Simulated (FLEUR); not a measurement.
# Magnetic state of GdIn from several starts, part 3 of 3

Aim: find out whether GdIn carries moments, and which collinear order costs least.

FLEUR MaX-R8.1; PBE with U = 6 eV on Gd f; all-electron FLAPW, Dirac cores, scalar-relativistic bands.

So far, largest spin moment in the muffin-tin sphere (μB): step 2 (run 1 (ferro +)) 7.19; step 3 (run 2 (antiferro q=(1/2,1/2,0) +-)) 7.26; step 4 (start 3: antiferro q=(1/2,1/2,1/2) +-) 7.17.

## 6. Spin–orbit coupling, moments along [001]

Level of this step: PBE with U = 6 eV on Gd f; all-electron FLAPW, Dirac cores, scalar-relativistic bands with spin-orbit coupling (FLEUR).

Spin–orbit coupling ties the spins to the lattice and lets orbital moments form.

A new self-consistent run of the start antiferro q=(1/2,1/2,0) +-, with the moments along z. Here n_mmp_mat seeds f states of whole m by Hund's three rules.

Contents of inp.xml:

```
<?xml version="1.0" encoding="UTF-8" standalone="no"?>
<fleurInput fleurInputVersion="0.39">
   <comment>
      GdIn
   </comment>
   <calculationSetup>
      <cutoffs Kmax="3.6" Gmax="10.8" GmaxXC="10.8" numbands="142"/>
      <scfLoop itmax="130" minDistance="0.0001" maxIterBroyd="15" imix="Anderson" alpha="0.05" precondParam="0.0" spinf="2.0" sdNocoIR="T"/>
      <coreElectrons ctail="T" frcor="F" kcrel="0" coretail_lmax="0"/>
      <xcFunctional name="pbe" relativisticCorrections="F"/>
      <magnetism jspins="2"/>
      <soc l_soc="T" theta="0.0" phi="0.0" spav="F"/>
      <expertModes spex="0" secvar="F"/>
      <geometryOptimization l_f="F" forcealpha="1.0" forcemix="BFGS" epsdisp="0.00001" epsforce="0.00001"/>
      <ldaU l_linMix="F" mixParam="0.05" spinf="1.0"/>
   </calculationSetup>
   <cell>
      <bzIntegration valenceElectrons="62.0" mode="hist" fermiSmearingEnergy="0.00183747">
         <kPointListSelection listName="default-1"/>
         <xi:include xmlns:xi="http://www.w3.org/2001/XInclude" href="kpts.xml"> </xi:include>
      </bzIntegration>
      <xi:include xmlns:xi="http://www.w3.org/2001/XInclude" href="sym.xml"> </xi:include>
      <bulkLattice scale="1.0">
         <bravaisMatrix>
            <row-1>   14.4753021144359995     0.0000000000000000     0.0000000000000000</row-1>
            <row-2>    7.2376510572179997     7.2376510572179997     0.0000000000000000</row-2>
            <row-3>    0.0000000000000000     0.0000000000000000     6.8786030935440001</row-3>
         </bravaisMatrix>
      </bulkLattice>
   </cell>
   <atomSpecies>
      <species name="Gadolinium7.000" element="Gd" atomicNumber="64">
         <mtSphere radius="2.8" gridPoints="925" logIncrement="0.014"/>
         <atomicCutoffs lmax="10" lnonsphr="8"/>
         <electronConfig flipSpins="F">
            <coreConfig>(1s1/2) (2s1/2) (2p1/2) (2p3/2) (3s1/2) (3p1/2) (3p3/2) (4s1/2) (3d3/2) (3d5/2) (4p1/2) (4p3/2) (4d3/2) (4d5/2)</coreConfig>
            <valenceConfig>(5s1/2) (5p1/2) (5p3/2) (6s1/2) (4f5/2) (4f7/2) (5d3/2) (5d5/2)</valenceConfig>
            <stateOccupation state="(4f5/2)" spinUp="2.5" spinDown="0.5"/>
            <stateOccupation state="(4f7/2)" spinUp="4.0" spinDown="0.0"/>
            <stateOccupation state="(5d3/2)" spinUp="0.4" spinDown="0.0"/>
            <stateOccupation state="(5d5/2)" spinUp="0.6" spinDown="0.0"/>
         </electronConfig>
         <energyParameters s="6" p="6" d="5" f="4"/>
         <ldaU l="3" U="6.0" J="0.0" l_amf="F"/>
         <lo type="SCLO" l="0" n="5" eDeriv="0"/>
         <lo type="SCLO" l="1" n="5" eDeriv="0"/>
      </species>
      <species name="Gadolinium-7.000" element="Gd" atomicNumber="64">
         <mtSphere radius="2.8" gridPoints="925" logIncrement="0.014"/>
         <atomicCutoffs lmax="10" lnonsphr="8"/>
         <electronConfig flipSpins="F">
            <coreConfig>(1s1/2) (2s1/2) (2p1/2) (2p3/2) (3s1/2) (3p1/2) (3p3/2) (4s1/2) (3d3/2) (3d5/2) (4p1/2) (4p3/2) (4d3/2) (4d5/2)</coreConfig>
            <valenceConfig>(5s1/2) (5p1/2) (5p3/2) (6s1/2) (4f5/2) (4f7/2) (5d3/2) (5d5/2)</valenceConfig>
            <stateOccupation state="(4f5/2)" spinUp="0.5" spinDown="2.5"/>
            <stateOccupation state="(4f7/2)" spinUp="0.0" spinDown="4.0"/>
            <stateOccupation state="(5d3/2)" spinUp="0.0" spinDown="0.4"/>
            <stateOccupation state="(5d5/2)" spinUp="0.0" spinDown="0.6"/>
         </electronConfig>
         <energyParameters s="6" p="6" d="5" f="4"/>
         <ldaU l="3" U="6.0" J="0.0" l_amf="F"/>
         <lo type="SCLO" l="0" n="5" eDeriv="0"/>
         <lo type="SCLO" l="1" n="5" eDeriv="0"/>
      </species>
      <species name="Indium (In)" element="In" atomicNumber="49">
         <mtSphere radius="2.8" gridPoints="925" logIncrement="0.014"/>
         <atomicCutoffs lmax="10" lnonsphr="8"/>
         <electronConfig flipSpins="F">
            <coreConfig>(1s1/2) (2s1/2) (2p1/2) (2p3/2) (3s1/2) (3p1/2) (3p3/2) (4s1/2) (3d3/2) (3d5/2) (4p1/2) (4p3/2)</coreConfig>
            <valenceConfig>(5s1/2) (4d3/2) (4d5/2) (5p1/2) (5p3/2)</valenceConfig>
            <stateOccupation state="(5p1/2)" spinUp="0.166667" spinDown="0.166667"/>
            <stateOccupation state="(5p3/2)" spinUp="0.333333" spinDown="0.333333"/>
         </electronConfig>
         <energyParameters s="5" p="5" d="5" f="4"/>
         <lo type="SCLO" l="2" n="4" eDeriv="0"/>
      </species>
   </atomSpecies>
   <atomGroups>
      <atomGroup species="Gadolinium7.000">
         <relPos label="                   1">.0000000000 .0000000000 .0000000000</relPos>
         <force calculate="T" relaxXYZ="TTT"/>
      </atomGroup>
      <atomGroup species="Gadolinium-7.000">
         <relPos label="                   2">1.000/2.000 .0000000000 .0000000000</relPos>
         <force calculate="T" relaxXYZ="TTT"/>
      </atomGroup>
      <atomGroup species="Indium (In)">
         <relPos label="                   3">.0000000000 1.000/2.000 1.000/2.000</relPos>
         <force calculate="T" relaxXYZ="TTT"/>
      </atomGroup>
      <atomGroup species="Indium (In)">
         <relPos label="                   4">1.000/2.000 1.000/2.000 1.000/2.000</relPos>
         <force calculate="T" relaxXYZ="TTT"/>
      </atomGroup>
   </atomGroups>
   <output dos="F" band="F" slice="F">
      <bandDOS minEnergy="-.5*Htr" maxEnergy="0.5*Htr" sigma="0.015" storeEVData="T"/>
      <plotting iplot="0" polar="F">
         <plot TwoD="T" vec1="  1.0  0.0  0.0" vec2="  0.0  1.0  0.0" vec3="  0.0  0.0  1.0" zero="  0.0  0.0  0.0" file="plot"/>
      </plotting>
      <moessbauerParams electricFieldGradient="F" isomerShift="F" coreHyperfine="F" valenceHyperfine="F"/>
   </output>
</fleurInput>
```

Contents of crystal.txt:

```
GdIn
&input film=F cartesian=F /
7.66000000000  0.00000000000  0.00000000000
3.83000000000  3.83000000000  0.00000000000
0.00000000000  0.00000000000  3.64000000000
1.8897261246
1.0 1.0 1.0

4
64 0.00000000000  0.00000000000  0.00000000000 : 7.000
64 0.50000000000  0.00000000000  0.00000000000 : -7.000
49 0.00000000000  0.50000000000  0.50000000000
49 0.50000000000  0.50000000000  0.50000000000

&soc 0.0000000 0.0000000 /
&kpt div1=3 div2=6 div3=6 gamma=T /
```

On the command line:

```sh
$ OMP_NUM_THREADS=1 inpgen -f crystal.txt > inpgen.log  # inp.xml is then edited as shown
$ OMP_NUM_THREADS=1 mpirun -n 2 fleur_MPI > fleur.log
```

The program printed:

```text
[banner, memory and clock lines left out]
Welcome to FLEUR        (www.flapw.de)
      MaX-Release 8.1          (www.max-centre.eu)

 ========== k-point set info ==========
 Selected k-point list: default-1
 k-point list type: mesh
 3 x 6 x 6
 Number of k points: 40

 [... set-up left out ...]
 Iteration:     1   Distance:      21.47327445 me/bohr^3
 Iteration:     2   Distance:      20.51854701 me/bohr^3
 Iteration:     3   Distance:       4.36887805 me/bohr^3
 Iteration:     4   Distance:       0.70779040 me/bohr^3
 Iteration:     5   Distance:       0.53714200 me/bohr^3
 Iteration:     6   Distance:       0.19690781 me/bohr^3
 Iteration:     7   Distance:       0.10991530 me/bohr^3
 Iteration:     8   Distance:       0.06184373 me/bohr^3
 Iteration:     9   Distance:       0.02501463 me/bohr^3
 Iteration:    10   Distance:       0.02213279 me/bohr^3
 Iteration:    11   Distance:       0.01111351 me/bohr^3
 Iteration:    12   Distance:       0.00603704 me/bohr^3
 Iteration:    13   Distance:       0.00315416 me/bohr^3
 Iteration:    14   Distance:       0.00322477 me/bohr^3
 Iteration:    15   Distance:       0.00096288 me/bohr^3
 Iteration:    16   Distance:       0.00093328 me/bohr^3
 Iteration:    17   Distance:       0.00076158 me/bohr^3
 Iteration:    18   Distance:       0.00029283 me/bohr^3
 Iteration:    19   Distance:       0.00018149 me/bohr^3
 Iteration:    20   Distance:       0.00012945 me/bohr^3
 Iteration:    21   Distance:       0.00005969 me/bohr^3

 ********************************************************************
 Run finished successfully
 Stop message:
   all done
 ********************************************************************

--- out.xml (last complete iteration) ---
<iteration numberForCurrentRun="   21" overallNumber="   21">
         [... left out ...]
         <bandgap value="0.0000082650" units="eV"/>
         <sumValenceSingleParticleEnergies value="-12.8720898565" units="Htr"/>
         <FermiEnergy value="0.3119021455" units="Htr"/>
         [... left out ...]
         <magneticMomentsInMTSpheres units="muBohr">
            <globalMagMoment atomType="1" vec="0.00000   0.00000   7.24647"/>
            <globalMagMoment atomType="2" vec="0.00000   0.00000  -7.24648"/>
            <globalMagMoment atomType="3" vec="0.00000   0.00000   0.00000"/>
            <globalMagMoment atomType="4" vec="0.00000   0.00000   0.00000"/>
         </magneticMomentsInMTSpheres>
         <orbitalMomentsInMTSpheres units="muBohr">
            <globalMagMoment atomType="1" vec="0.00000   0.00000  -0.01713"/>
            <globalMagMoment atomType="2" vec="0.00000   0.00000   0.01713"/>
            <globalMagMoment atomType="3" vec="0.00000   0.00000   0.00000"/>
            <globalMagMoment atomType="4" vec="0.00000   0.00000   0.00000"/>
         </orbitalMomentsInMTSpheres>
         [... left out ...]
         <totalEnergy value="   -34327.8142364940" units="Htr">
            <sumOfEigenvalues value="   -20964.8914307375">
               <coreElectrons value="-20952.0193408810"/>
               <valenceElectrons value="-12.8720898565"/>
            </sumOfEigenvalues>
         [... left out ...]
            <freeEnergy value="-34327.8145962358"/>
            <extrapolationTo0K value="-34327.8144163649"/>
         </totalEnergy>
         [... left out ...]
         <ldaUDensityMatrixConvergence>
            <distance spin="1" distance="0.000001"/>
            <distance spin="2" distance="0.000001"/>
         </ldaUDensityMatrixConvergence>
         <densityConvergence units="me/bohr^3">
            <chargeDensity spin="1" distance="0.0000394226"/>
            <chargeDensity spin="2" distance="0.0000397391"/>
            <overallChargeDensity distance="0.0000519983"/>
            <spinDensity distance="0.0000596896"/>
         </densityConvergence>
      </iteration>
```

Elapsed: 10 min, on 2 MPI ranks of Arm Neoverse V1, shared host; peak memory 0.51 GiB; 20 min of CPU time.

Spin moment in the muffin-tin sphere by atom:

```
atom  spin moment in the muffin-tin sphere (μB)
 Gd1                                       7.25
 Gd2                                      -7.25
 In3                                       0.00
 In4                                       0.00
```

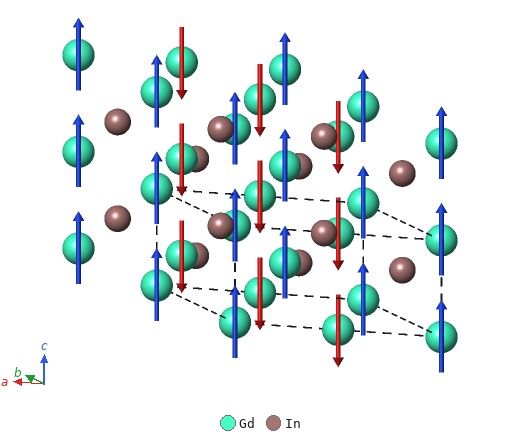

Spin moment in the muffin-tin sphere as arrows, the longest 7.25 μB. Up and down stand for the sign. Arrows give size and sign along the axis of quantisation, drawn up and down the page. The two directions have two colours. 1×2×2 cells are drawn. Some periodic images of atoms are drawn too.

This step gave:

```
free energy                                                       : -934107.4220 eV
program's band gap on this mesh (in a metal only a level spacing) : 8.26e-6 eV
magnetization                                                     : 0 μB
final state                                                       : antiferromagnetic
orbital moment along the spin                                     : -0.01713 μB
```

Orbital moment in the sphere, along the spin axis by atom:

```
atom  orbital moment in the sphere, along the spin axis (μB)
 Gd1                                                 -0.0171
 Gd2                                                  0.0171
 In3                                                  0.0000
 In4                                                  0.0000
```

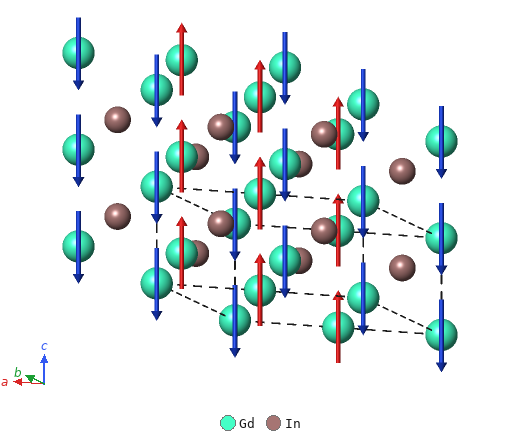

Orbital moment in the sphere, along the spin axis as arrows, the longest 0.0171 μB. Up and down stand for the sign. Arrows give size and sign along the axis of quantisation, drawn up and down the page. The two directions have two colours. 1×2×2 cells are drawn. Some periodic images of atoms are drawn too.

## 7. Summary of results

```json
{
 "lowest state found": "antiferromagnetic (typed antiferro q=(1/2,1/2,0) +-)",
 "largest site spin moment": "7.26 μB",
 "next finished state": "ferromagnetic, 20.1 meV a seeded atom higher",
 "orbital moment on the atom of largest spin, along its spin (spin–orbit run)": "-0.0171 μB",
 "spin plus orbital moment": "Gd 7.23 μB"
}
```

**Reading.** The lowest state found is antiferromagnetic, reached from the start antiferro q=(1/2,1/2,0) +-, with moments up to 7.26 μB. The next finished state costs 20 meV a seeded atom. The shell is near half filling, where Hund's rules give no orbital moment. This is the lowest of 3 finished starts, no proof of the ground state. The f shell is half filled, so the spin-only picture is fair.

[Logs and program files are shortened in this print: banners, set-up blocks, solver, clock and traceback lines can be left out without a mark of their own.]

[Logs are printed without paths, hosts, clocks, repeated set-up lines and the standing remarks that a program may print on its own settings, such as how far it seeks lower states.]

[Hosts, paths, dates, database ids (printed as entryN), source tags and the programs' standing remarks are cut or masked in the printed files.]

[Where a cell is said to come from a database of computed structures, the database is the Materials Project.]
